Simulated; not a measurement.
# What a change does: single-point calculation on TaN

System: TaN (P6₃mc, 4 atoms in the cell).
Method of the first run: DFT PBE, scalar-relativistic, plane waves, PAW, no spin polarisation.

The structure derives from an entry of the Crystallography Open Database. Text and figures count atoms from 1; the logs count them from 0 in places.

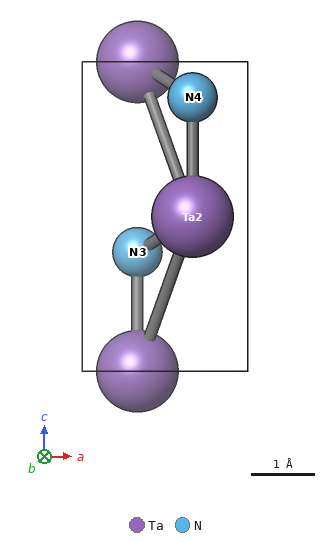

The structure (ball-and-stick view of the cell of the calculation, along the b axis; atoms are numbered from 1 in the order of the input).

## Input, the first run
```yaml
crystal:
  lattice:
    - [3.05, 0.0, 0.0]
    - [-1.525, 2.6413774815, 0.0]
    - [0.0, 0.0, 4.94]
  atoms:
    - { symbol: Ta, position: [0.3333333333, 0.6666666667, 0.0] }
    - { symbol: Ta, position: [0.6666666667, 0.3333333333, 0.5] }
    - { symbol: "N", position: [0.3333333333, 0.6666666667, 0.385] }
    - { symbol: "N", position: [0.6666666667, 0.3333333333, 0.885] }
basis:
  ecutwfc: 500
  fft_grid_basis: typed
kpoints:
  mp_grid: { grid: [12, 12, 6] }
hamiltonian:
  xc: pbe
  pseudopotentials: { kind: paw }
scf:
  occupations: { method: gaussian, width: 0.05 }
output:
  forces: true
  stress: true
  eigenvalues: true
  bader: true
  write_density: true
  volumetric_format: npy
  elf: true
```

Command:
```bash
dft run input.yaml --threads 2 --pin off --max-ram 4096MiB --backend cpu --events-out ev --progress --plain --runs-dir out
```

Hardware: 2 threads of Arm Neoverse N1, 98 GiB of memory available, shared host.

## Output, shortened to warnings, some set-up lines, iterations and results (the first run)
```
Basis set: ecut = 500 eV, 1015 PW (Γ), exchange–correlation on 48×48×80 points (8 copies of the dense FFT grid, shifted against one another)
Symmetry: 12 space group operations
k-points: 76 of 864 (time reversal used)
Initial density: superposition of atomic densities (neutral atoms: chi_scale 0, normalization atom), corrected by the library's trained network
[...]
SCF iter   1: F=—  HF=-20630.051331 eV  |F-HF|=—  |Δ(HF+E_count)|=         —  Δρ=2.46e-2  dr2=2.30e-1  ethr=1.77e-3  ⟨swp⟩=5.9  Hψ=7888  notcnv=0
SCF iter   2: F=—  HF=-20629.992551 eV  |F-HF|=—  |Δ(HF+E_count)|=   5.88e-2  Δρ=4.86e-3  dr2=4.26e-3  ethr=6.38e-4  ⟨swp⟩=2.1  Hψ=2983  notcnv=0  defer=9
SCF iter   3: F=—  HF=-20629.992251 eV  |F-HF|=—  |Δ(HF+E_count)|=   3.01e-4  Δρ=1.95e-3  dr2=5.53e-4  ethr=1.18e-5  ⟨swp⟩=2.2  Hψ=2139  notcnv=0  defer=9
SCF iter   4: F=—  HF=-20629.992393 eV  |F-HF|=—  |Δ(HF+E_count)|=   1.43e-4  Δρ=1.34e-4  dr2=3.46e-6  ethr=1.54e-6  ⟨swp⟩=2.4  Hψ=2541  notcnv=0  defer=9
SCF iter   5: F=—  HF=-20629.992358 eV  |F-HF|=—  |Δ(HF+E_count)|=   3.50e-5  Δρ=3.17e-5  dr2=1.20e-7  ethr=9.60e-9  ⟨swp⟩=2.0  Hψ=2823  notcnv=0  defer=9
SCF iter   6: F=-20629.992358 eV  HF=-20629.992358 eV  |F-HF|=2.59e-9  |Δ(HF+E_count)|=   7.30e-8  Δρ=3.90e-6  dr2=3.73e-9  ethr=2.78e-10  ⟨swp⟩=5.4  Hψ=7054  notcnv=0
SCF 1 converged in 6 iterations: F = -20629.992358 eV  dr2 = 3.73e-9
SCF converged after 6 iterations
Free energy (F): -20629.992358 eV
Harris-Foulkes:  -20629.992358 eV  (|F-HF|=2.59e-9)
Internal energy: -20629.991082 eV  (E = F + TS)
E sigma→0 (E₀):  -20629.991720 eV
Entropy (-TS):   -0.001276 eV (-0.319 meV/atom)
Fermi energy:    22.709164 eV
--- Per-component energies (eV) ---
  E_band       = -46.552993
  E_kinetic    = 1043.778442
  E_local      = -1346.358225  (includes V_loc(G=0)·N_el)
  E_nonlocal   = 134.464918
  E_hartree    = 487.421282
  E_xc         = -569.326078
  E_vxc        = -577.039134  (∫ρ·V_xc dr)
  E_paw        = -17057.656924  (= ΣΔE_a)
  E_vpaw       = -276.242263  (= ΣTr[D̂ρ^β])
  E_aug_tail   = 0.000231  (compensation charges beyond the density's cutoff)
  E_ewald      = -3322.314729
  E_smearing   = -0.001276  (= −TS)
  E_closure    = 0.000000  (closes the sum)
  Σ components = -20629.992358   (vs F -20629.992358, Δ=0.00e0)
--- Forces (eV/Å), atoms counted from 1 ---
  atom   1  Ta     0.00000000    -0.00000000     2.41867762
  atom   2  Ta     0.00000000     0.00000000     2.41867762
  atom   3  N     -0.00000000    -0.00000000    -2.41865542
  atom   4  N     -0.00000000     0.00000000    -2.41865542
  max |Σ_I F_I| component: 4.44e-5 eV/Å
--- Stress (GPa, compression-positive) ---
      145.306657      -0.000000       0.000000
        0.000000     145.306657       0.000000
        0.000000       0.000000     120.563997
  P = ⅓ Tr σ = 137.0591 GPa (1370.591 kbar)
--- Bader charges: 4 sites ---
  site symbol  charge [e]  shift [e]
     0     Ta      1.7278     0.0103
     1     Ta      1.7278     0.0103
     2      N     -1.7278     0.0103
     3      N     -1.7278     0.0103
  estimated error of the sums over rays = 6.9e-4 e
```

For the second run the input was changed thus:
```diff
-    - [3.05, 0.0, 0.0]
-    - [-1.525, 2.6413774815, 0.0]
-    - [0.0, 0.0, 4.94]
+    - [3.1098191084, 0.0, 0.0]
+    - [-1.5549095542, 2.693182349, 0.0]
+    - [0.0, 0.0, 5.0368873428]
```

Predict how the results change.

With the same functional and potentials, the second run lies 436.1 meV per atom lower. The pressure goes from 137.06 to 98.57 GPa. The largest force goes from 2.419 to 2.224 eV/Å. The volume per atom goes from 9.95 to 10.55 Å³. The cell is scaled evenly with the atoms at fixed fractional positions, so −ΔP/Δ ln V estimates the bulk modulus midway between the two volumes: about 660 GPa. The number of SCF iterations is the same. The plane waves at Γ go from 1015 to 1087.

## Output, shortened to warnings, some set-up lines, iterations and results (the second run)
```
Basis set: ecut = 500 eV, 1087 PW (Γ), exchange–correlation on 48×48×80 points (8 copies of the dense FFT grid, shifted against one another)
Symmetry: 12 space group operations
k-points: 76 of 864 (time reversal used)
Initial density: superposition of atomic densities (neutral atoms: chi_scale 0, normalization atom), corrected by the library's trained network
[...]
SCF iter   1: F=—  HF=-20631.786682 eV  |F-HF|=—  |Δ(HF+E_count)|=         —  Δρ=2.21e-2  dr2=2.00e-1  ethr=1.77e-3  ⟨swp⟩=5.8  Hψ=7839  notcnv=0
SCF iter   2: F=—  HF=-20631.738289 eV  |F-HF|=—  |Δ(HF+E_count)|=   4.84e-2  Δρ=5.89e-3  dr2=1.06e-2  ethr=5.55e-4  ⟨swp⟩=2.2  Hψ=2935  notcnv=0  defer=9
SCF iter   3: F=—  HF=-20631.736794 eV  |F-HF|=—  |Δ(HF+E_count)|=   1.49e-3  Δρ=2.69e-3  dr2=1.92e-3  ethr=2.95e-5  ⟨swp⟩=2.0  Hψ=2103  notcnv=0  defer=9
SCF iter   4: F=—  HF=-20631.736717 eV  |F-HF|=—  |Δ(HF+E_count)|=   7.74e-5  Δρ=3.72e-4  dr2=4.33e-5  ethr=5.33e-6  ⟨swp⟩=2.3  Hψ=2375  notcnv=0  defer=9
SCF iter   5: F=—  HF=-20631.736666 eV  |F-HF|=—  |Δ(HF+E_count)|=   5.08e-5  Δρ=9.48e-5  dr2=2.52e-6  ethr=1.20e-7  ⟨swp⟩=2.1  Hψ=2448  notcnv=0  defer=9
SCF iter   6: F=-20631.736666 eV  HF=-20631.736666 eV  |F-HF|=3.14e-8  |Δ(HF+E_count)|=   3.04e-7  Δρ=1.97e-5  dr2=9.56e-8  ethr=2.78e-10  ⟨swp⟩=4.1  Hψ=7586  notcnv=0
SCF 1 converged in 6 iterations: F = -20631.736666 eV  dr2 = 9.56e-8
SCF converged after 6 iterations
Free energy (F): -20631.736666 eV
Harris-Foulkes:  -20631.736666 eV  (|F-HF|=3.14e-8)
Internal energy: -20631.735398 eV  (E = F + TS)
E sigma→0 (E₀):  -20631.736032 eV
Entropy (-TS):   -0.001268 eV (-0.317 meV/atom)
Fermi energy:    21.352655 eV
--- Per-component energies (eV) ---
  E_band       = -91.797170
  E_kinetic    = 1032.663304
  E_local      = -1421.631716  (includes V_loc(G=0)·N_el)
  E_nonlocal   = 131.206061
  E_hartree    = 506.539361
  E_xc         = -566.600229
  E_vxc        = -573.454997  (∫ρ·V_xc dr)
  E_paw        = -17055.504242  (= ΣΔE_a)
  E_vpaw       = -273.655566  (= ΣTr[D̂ρ^β])
  E_aug_tail   = 0.000212  (compensation charges beyond the density's cutoff)
  E_ewald      = -3258.408149
  E_smearing   = -0.001268  (= −TS)
  E_closure    = -0.000000  (closes the sum)
  Σ components = -20631.736666   (vs F -20631.736666, Δ=0.00e0)
--- Forces (eV/Å), atoms counted from 1 ---
  atom   1  Ta     0.00000000    -0.00000000     2.22367465
  atom   2  Ta     0.00000000     0.00000000     2.22367465
  atom   3  N      0.00000000    -0.00000000    -2.22366038
  atom   4  N     -0.00000000     0.00000000    -2.22366038
  max |Σ_I F_I| component: 2.86e-5 eV/Å
--- Stress (GPa, compression-positive) ---
      104.788538       0.000000      -0.000000
        0.000000     104.788538       0.000000
        0.000000       0.000000      86.132871
  P = ⅓ Tr σ = 98.5700 GPa (985.700 kbar)
--- Bader charges: 4 sites ---
  site symbol  charge [e]  shift [e]
     0     Ta      1.7475     0.0091
     1     Ta      1.7475     0.0091
     2      N     -1.7475     0.0091
     3      N     -1.7475     0.0091
  estimated error of the sums over rays = 7.4e-4 e
```

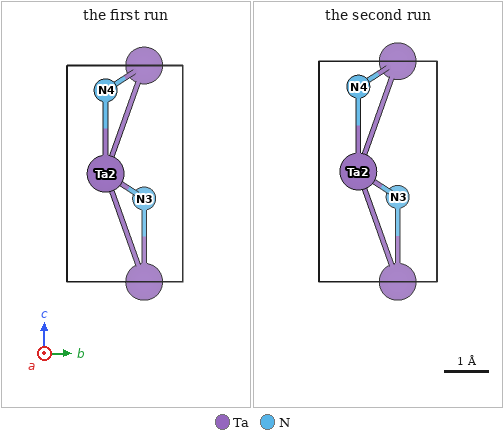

The two input geometries at one scale (ball-and-stick view of the cell of the calculation, along the a axis). No atom moves by more than 0.005 Å relative to the cell. Cell: a = b 3.050 → 3.110 Å (+2.0 %), c 4.940 → 5.037 Å (+2.0 %). Volume +6.0 %. Among the contacts that change: Ta–Ta 3.050 → 3.110 Å, Ta–Ta 3.033 → 3.093 Å, N–Ta 1.902 → 1.939 Å, N–Ta 1.850 → 1.887 Å.

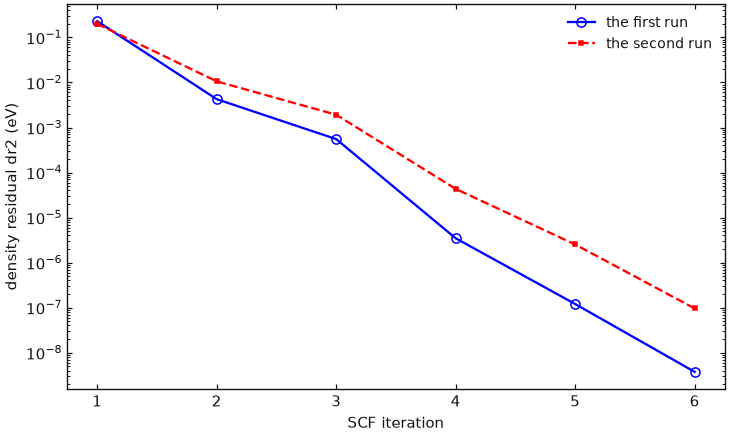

Convergence of the two runs: density residual dr2 against the SCF iteration. The first run takes 6 iterations in all, and the second run takes 6.

## The two runs side by side

```tsv
quantity	the first run	the second run
outcome	converged	converged
free energy per atom (eV)	−5157.4981	−5157.9342
gap on the mesh (eV)	0.00	0.00
pressure (GPa)	137.06	98.57
volume per atom (Å³)	9.95	10.55
largest force (eV/Å)	2.419	2.224
SCF iterations	6	6
irreducible k-points	76	76
plane waves at Γ	1015	1087
wall time (shared host)	55 s	53 s
```

For both runs: Spin–orbit coupling is left out, which matters for Ta. For the first run: The cell is under a pressure of 137 GPa at this level, so it is not at its equilibrium volume. For the second run: The cell is under a pressure of 99 GPa at this level, so it is not at its equilibrium volume.
